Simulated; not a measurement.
# Te on the O site in SrO: how the atoms around it move

Te on the O site in SrO, a crystal with space group Fm3̄m: charge state −1, in a supercell of 24 atoms whose total spin moment was set to 1 μB. The atoms were relaxed with r²SCAN.

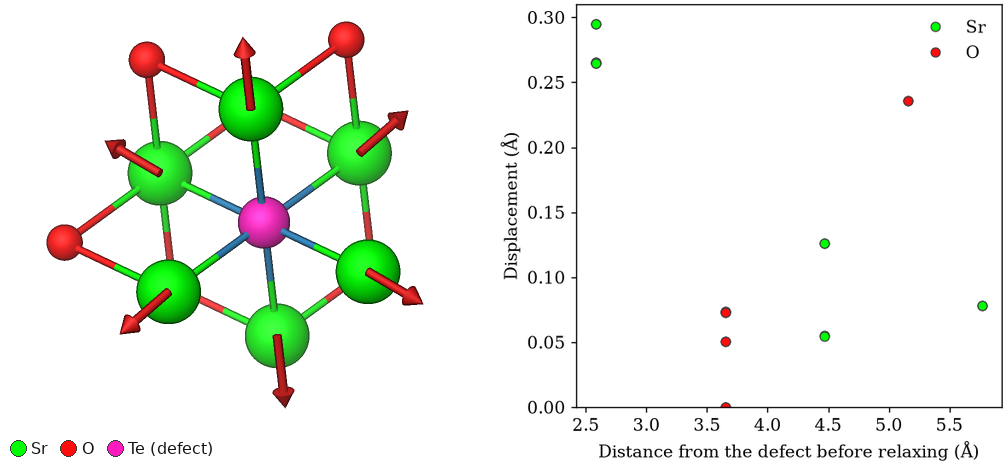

Left: the surroundings of the defect before relaxing, with arrows 5 times as long as the displacements. Right: how far each other atom moves.

The nearest neighbours of the Te atom are six Sr. Their distance from it grows from 2.58 to 2.85 Å on average. The largest displacement of another atom is 0.30 Å; beyond 3.6 Å, half the shortest distance between a defect and its periodic image, no atom moves by more than 0.24 Å.

The run (relaxation of atoms, r2SCAN, spin-polarised, Sr12TeO11, 24 atoms, charge -1, k-mesh 1×1×1, cutoff 500 eV) took 42 s on 8 threads of Arm Neoverse V1, shared host.
